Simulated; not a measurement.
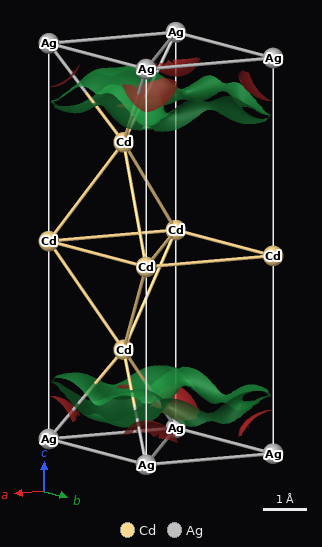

Figure. Cd$_{3}$Ag. Density of the crystal less the densities of its Ag sublattice and of the rest (Cd), each computed alone with the atoms in place (the rest without spin, the Ag sublattice without): green surfaces at +0.015 and red ones at −0.015 e/Å³, in the conventional cell seen at an oblique angle (the regions close to the nuclei are left out). Cores are masked to 0.9 Å (Cd) and 0.9 Å (Ag).

Space group P-6m2; the calculation finds a residual pressure of about −3 GPa at this fixed cell. The cell comes from a database of computed structures, not from a measurement.

Method: DFT PBEsol, scalar-relativistic, plane waves, PAW.

In a PAW calculation such maps are meaningful between the atoms, not at the nuclei.

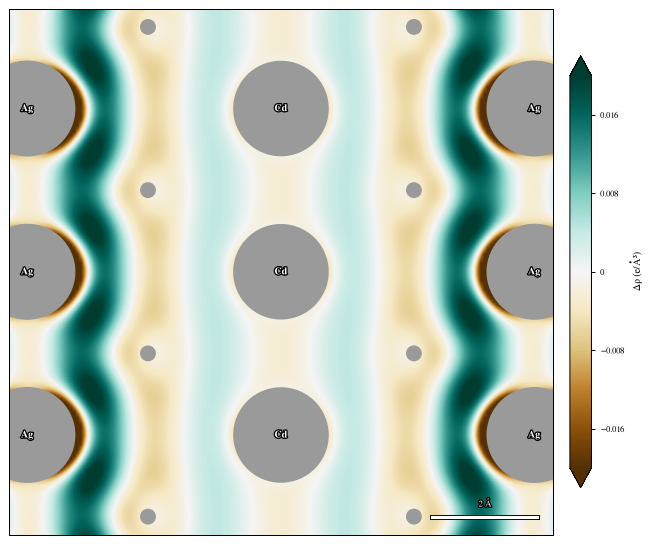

The same field as a map on the (11̄0) plane of the conventional cell, with grey discs over the atomic cores.

**How does charge move when the Ag sublattice is put in?**

Over the whole cell, outside the masked cores, the largest gain, 0.03 e/Å³, lies 1.4 Å from a silver nucleus and 1.5 Å from a cadmium one, and the largest loss lies at the edge of the masked core of Ag.
About 0.3 e is rearranged for each Ag atom.
By Bader's partition Ag carries −0.16 e, so little net charge passes. Among metals such charges hang on how the charge between the atoms is shared out.

**What is E(crystal) − E(Ag sublattice) − E(rest) for each Ag atom?**

E(crystal) − E(Ag sublattice) − E(rest) is −1.7 eV for each Ag atom (negative: bound). The references are the frozen sublattices, not the elements, so this isn't a formation energy. A moment in a sublattice run without spin would make it less negative.

Run times: 57 s (whole crystal), 30 s (the rest) and 9.3 s (sublattice Ag), on 1 thread of Arm Neoverse N1, on a shared host.
